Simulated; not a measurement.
**Ionisation of Ru: one atom, several choices of exchange strength α**

How much does the choice of exchange strength α matter for taking an electron from Ru? Both Ru ([Kr] 4d7 5s1) and Ru⁺ ([Kr] 4d7) are run for each choice.

Method: non-relativistic Kohn-Sham, spin-unpolarised, spherical densities, point nucleus. Code: a radial shooting solver on a logarithmic mesh, Libxc functionals.

**Measured values to compare with.**

From NIST Atomic Spectra Database: ionisation energy of Ru 7.3605 eV.

How close the calculation comes is told below.

### Step 1. The system

* element: ruthenium (Z = 44)
* charge: 0
* electrons: 44
* configuration: [Kr] 4d7 5s1
* ion: Ru⁺, [Kr] 4d7
* choices: α = 0.58; α = 0.667; α = 0.691; α = 0.943; α = 1.012

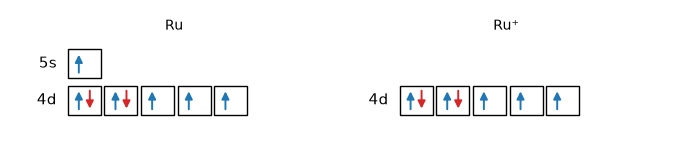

Outer shells as boxes.

In the logs a row gives level, spin channel, occupation and eigenvalue; Etot, Ekin, Encl (electron-nucleus), Eh (Hartree) and Exc are energies, all in hartree; err is the last residual, it the number of iterations.

### Step 2. α = 0.58: Ru

Input:

```text
Z 44
configuration [Kr] 4d7 5s1
relativity non-relativistic
functional xalpha 0.58
spin unpolarised
nucleus point
```

Log:

```text
1s      1   2.0000        -781.07972848
2s      1   2.0000        -109.96050316
2p      1   6.0000        -101.71054160
3s      1   2.0000         -19.12495301
3p      1   6.0000         -15.90227473
3d      1  10.0000          -9.96182685
4s      1   2.0000          -2.53075130
4p      1   6.0000          -1.57425777
4d      1   7.0000          -0.13557858
5s      1   1.0000          -0.10731122
Etot -4418.997013596899
Ekin 4418.997013438737
Encl -10545.123992403918
Eh 1813.147118273156
Exc -106.0171529048732
err 5.065417117724969e-10
it 15
```

5s is the highest filled level (-2.920 eV).

Sizes of the orbitals, from the radial functions (bohr):

| level | occupation | energy (eV) | <r> | outermost maximum (interpolated) | 90 % within | nodes |
| --- | --- | --- | --- | --- | --- | --- |
| 2p | 6 | -2767.7 | 0.1294 | 0.100 | 0.210 | 0 |
| 3s | 2 | -520.42 | 0.4170 | 0.374 | 0.615 | 2 |
| 3p | 6 | -432.72 | 0.4104 | 0.361 | 0.619 | 1 |
| 3d | 10 | -271.08 | 0.3859 | 0.302 | 0.614 | 0 |
| 4s | 2 | -68.865 | 1.052 | 0.941 | 1.53 | 3 |
| 4p | 6 | -42.838 | 1.147 | 0.996 | 1.71 | 2 |
| 4d | 7 | -3.689 | 1.749 | 1.22 | 2.91 | 1 |
| 5s | 1 | -2.920 | 3.681 | 2.91 | 5.67 | 4 |

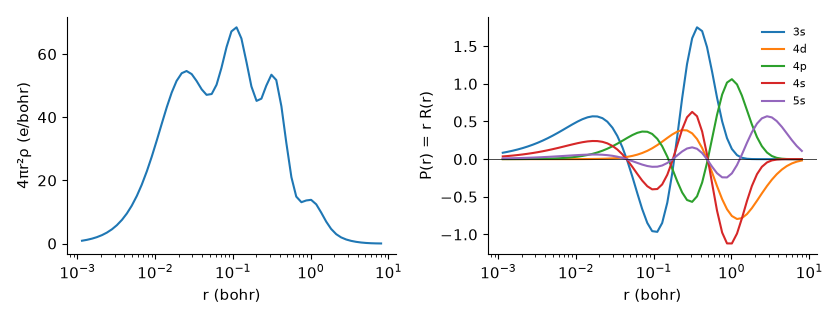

Radial density (left) and radial functions of outer levels (right).

### Step 3. α = 0.58: Ru⁺

Input:

```text
Z 44
configuration [Kr] 4d7
relativity non-relativistic
functional xalpha 0.58
spin unpolarised
nucleus point
```

Log:

```text
1s      1   2.0000        -781.33382029
2s      1   2.0000        -110.21123204
2p      1   6.0000        -101.96152794
3s      1   2.0000         -19.37683721
3p      1   6.0000         -16.15413429
3d      1  10.0000         -10.21337028
4s      1   2.0000          -2.78533794
4p      1   6.0000          -1.82972755
4d      1   7.0000          -0.38916384
Etot -4418.783358806479
Ekin 4418.783358616445
Encl -10533.793788983538
Eh 1802.1445371833015
Exc -105.917465622688
err 3.6530368186378212e-09
it 15
```

α = 0.58 gives an ionisation energy of 5.814 eV.

### Step 4. α = 0.667: Ru

Input:

```text
Z 44
configuration [Kr] 4d7 5s1
relativity non-relativistic
functional xalpha 0.667
spin unpolarised
nucleus point
```

Log:

```text
1s      1   2.0000        -782.83547759
2s      1   2.0000        -110.47079863
2p      1   6.0000        -102.26663081
3s      1   2.0000         -19.31102166
3p      1   6.0000         -16.08938499
3d      1  10.0000         -10.13969966
4s      1   2.0000          -2.58267787
4p      1   6.0000          -1.62224403
4d      1   7.0000          -0.16793346
5s      1   1.0000          -0.12095618
Etot -4434.928607135298
Ekin 4434.9286069710715
Encl -10570.246429358034
Eh 1822.7538067450566
Exc -122.36459149339214
err 9.92707285858964e-11
it 15
```

Highest occupied level: 5s at -3.291 eV.

### Step 5. α = 0.667: Ru⁺

Input:

```text
Z 44
configuration [Kr] 4d7
relativity non-relativistic
functional xalpha 0.667
spin unpolarised
nucleus point
```

Log:

```text
1s      1   2.0000        -783.09749256
2s      1   2.0000        -110.72940356
2p      1   6.0000        -102.52548282
3s      1   2.0000         -19.57084029
3p      1   6.0000         -16.34917850
3d      1  10.0000         -10.39917401
4s      1   2.0000          -2.84554544
4p      1   6.0000          -1.88593669
4d      1   7.0000          -0.42895048
Etot -4434.699742003129
Ekin 4434.699741781038
Encl -10558.557320976919
Eh 1811.4038762263717
Exc -122.24603903361964
err 6.3075425867700236e-09
it 15
```

Δ-SCF with α = 0.667: 6.228 eV.

### Step 6. α = 0.691: Ru

Input:

```text
Z 44
configuration [Kr] 4d7 5s1
relativity non-relativistic
functional xalpha 0.691
spin unpolarised
nucleus point
```

Log:

```text
1s      1   2.0000        -783.32062852
2s      1   2.0000        -110.61228422
2p      1   6.0000        -102.42078562
3s      1   2.0000         -19.36289823
3p      1   6.0000         -16.14158417
3d      1  10.0000         -10.18941474
4s      1   2.0000          -2.59754592
4p      1   6.0000          -1.63601849
4d      1   7.0000          -0.17735526
5s      1   1.0000          -0.12484824
Etot -4439.333736748572
Ekin 4439.333736580795
Encl -10577.167336274277
Eh 1825.394384788568
Exc -126.89452184365783
err 2.767086369047017e-10
it 15
```

Highest occupied level: 5s at -3.397 eV.

### Step 7. α = 0.691: Ru⁺

Input:

```text
Z 44
configuration [Kr] 4d7
relativity non-relativistic
functional xalpha 0.691
spin unpolarised
nucleus point
```

Log:

```text
1s      1   2.0000        -783.58478492
2s      1   2.0000        -110.87301819
2p      1   6.0000        -102.68176359
3s      1   2.0000         -19.62486221
3p      1   6.0000         -16.40352291
3d      1  10.0000         -10.45103358
4s      1   2.0000          -2.86265551
4p      1   6.0000          -1.90193489
4d      1   7.0000          -0.44038053
Etot -4439.100586983275
Ekin 4439.100586746008
Encl -10565.381045068476
Eh 1813.95049009387
Exc -126.77061875467697
err 7.98073083527238e-09
it 15
```

α = 0.691 gives an ionisation energy of 6.344 eV.

### Step 8. α = 0.943: Ru

Input:

```text
Z 44
configuration [Kr] 4d7 5s1
relativity non-relativistic
functional xalpha 0.943
spin unpolarised
nucleus point
```

Log:

```text
1s      1   2.0000        -788.43566917
2s      1   2.0000        -112.11648163
2p      1   6.0000        -104.05895696
3s      1   2.0000         -19.92177029
3p      1   6.0000         -16.70477733
3d      1  10.0000         -10.72821766
4s      1   2.0000          -2.76761608
4p      1   6.0000          -1.79438435
4d      1   7.0000          -0.28907368
5s      1   1.0000          -0.16885765
Etot -4485.853453273891
Ekin 4485.853453109236
Encl -10649.596480275875
Eh 1852.8758887477206
Exc -174.98631485497322
err 1.855736096942165e-10
it 15
```

The top filled level is 5s, -4.595 eV.

### Step 9. α = 0.943: Ru⁺

Input:

```text
Z 44
configuration [Kr] 4d7
relativity non-relativistic
functional xalpha 0.943
spin unpolarised
nucleus point
```

Log:

```text
1s      1   2.0000        -788.72136427
2s      1   2.0000        -112.39865039
2p      1   6.0000        -104.34133115
3s      1   2.0000         -20.20534199
3p      1   6.0000         -16.98832312
3d      1  10.0000         -11.01143961
4s      1   2.0000          -3.05536080
4p      1   6.0000          -2.08268212
4d      1   7.0000          -0.57228496
Etot -4485.573122764999
Ekin 4485.573122695216
Encl -10636.828513242657
Eh 1840.4847843707175
Exc -174.8025165882758
err 5.513908706428147e-09
it 13
```

α = 0.943 gives an ionisation energy of 7.628 eV.

### Step 10. α = 1.012: Ru

Input:

```text
Z 44
configuration [Kr] 4d7 5s1
relativity non-relativistic
functional xalpha 1.012
spin unpolarised
nucleus point
```

Log:

```text
1s      1   2.0000        -789.84284676
2s      1   2.0000        -112.53423577
2p      1   6.0000        -104.51369504
3s      1   2.0000         -20.07925496
3p      1   6.0000         -16.86374629
3d      1  10.0000         -10.88105251
4s      1   2.0000          -2.81853777
4p      1   6.0000          -1.84201895
4d      1   7.0000          -0.32367308
5s      1   1.0000          -0.18186337
Etot -4498.675450550233
Ekin 4498.675450308361
Encl -10669.35401213259
Eh 1860.324701903267
Exc -188.321590629272
err 4.996448335134633e-09
it 14
```

Highest occupied level: 5s at -4.949 eV.

### Step 11. α = 1.012: Ru⁺

Input:

```text
Z 44
configuration [Kr] 4d7
relativity non-relativistic
functional xalpha 1.012
spin unpolarised
nucleus point
```

Log:

```text
1s      1   2.0000        -790.13418253
2s      1   2.0000        -112.82202712
2p      1   6.0000        -104.80167926
3s      1   2.0000         -20.36849632
3p      1   6.0000         -17.15296179
3d      1  10.0000         -11.16994450
4s      1   2.0000          -3.11223222
4p      1   6.0000          -2.13617728
4d      1   7.0000          -0.61216582
Etot -4498.381530669612
Ekin 4498.381530556964
Encl -10656.327715076906
Eh 1847.684880855103
Exc -188.120227004773
err 5.131678711005213e-09
it 13
```

Δ-SCF with α = 1.012: 7.998 eV.

### Step 12. What came out

| exchange strength α | E(Ru) (hartree) | Δ-SCF (eV) | −ε(HOMO) (eV) | <r> HOMO (bohr) | error (eV) |
| --- | --- | --- | --- | --- | --- |
| α = 0.58 | -4418.99701 | 5.814 | 2.920 | 3.681 | -1.55 |
| α = 0.667 | -4434.92861 | 6.228 | 3.291 | 3.587 | -1.13 |
| α = 0.691 | -4439.33374 | 6.344 | 3.397 | 3.561 | -1.02 |
| α = 0.943 | -4485.85345 | 7.628 | 4.595 | 3.315 | +0.27 |
| α = 1.012 | -4498.67545 | 7.998 | 4.949 | 3.253 | +0.64 |

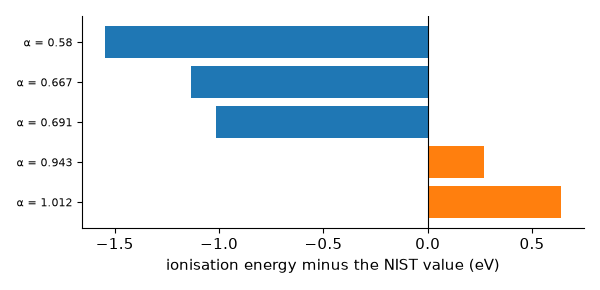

Each choice against the tabulated value.

In words: The NIST Atomic Spectra Database lists 7.361 eV (measured). The smallest miss is that of α = 0.943 (+0.27 eV), the largest that of α = 0.58 (-1.55 eV). The ionisation energies span 2.18 eV, the total energies of Ru 2168 eV: most of the change in the total cancels in the difference. α = 2/3 is LDA exchange; there is no correlation term. The tabulated value is met near α = 0.89. Relativity is left out here, which matters for elements this heavy. Spin polarisation and multiplet splitting are left out, so open shells lie too high by an amount that depends on their filling.

Cost: 10 timed runs behind this needed 0.07 to 0.09 s of wall time each (median 0.08 s), on one thread (processor not recorded).
